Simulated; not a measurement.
# Si: thermal expansion from first principles

Si (space group Fd3̄m, No. 227), a = 5.402 Å. Computed with LDA phonons from the program in the quasi-harmonic approximation.

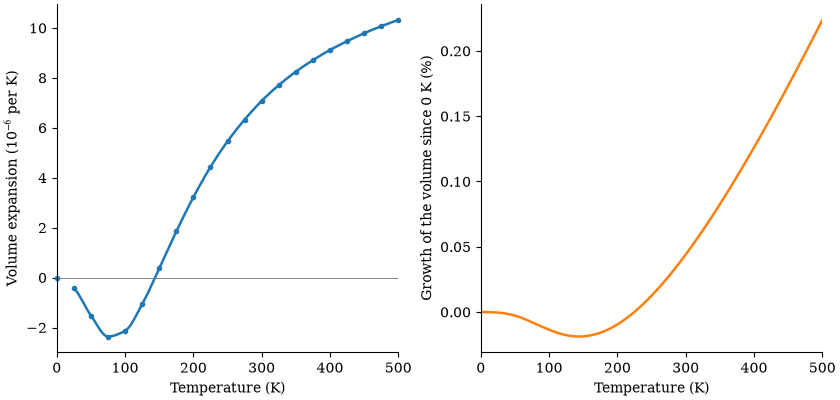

At 300 K the volume grows by 7.1 × 10⁻⁶ per kelvin, which is 2.4 × 10⁻⁶ for a length. Below about 140 K the coefficient is negative: there the crystal contracts as it warms. From 0 to 500 K the volume grows by 0.22 % in all. The quasi-harmonic approximation behind this lets the phonons depend on the volume and on nothing else, which fails near melting.

The crystal structure behind this run, an ordinary form of Si, was measured under non-ambient conditions.

Run time: 1.7 min on 4 threads of Arm Neoverse N1, shared host (DFPT phonons, LDA, Si, 2 atoms, k-mesh 12×12×12, cutoff 420 eV, q-mesh 4×4×4).
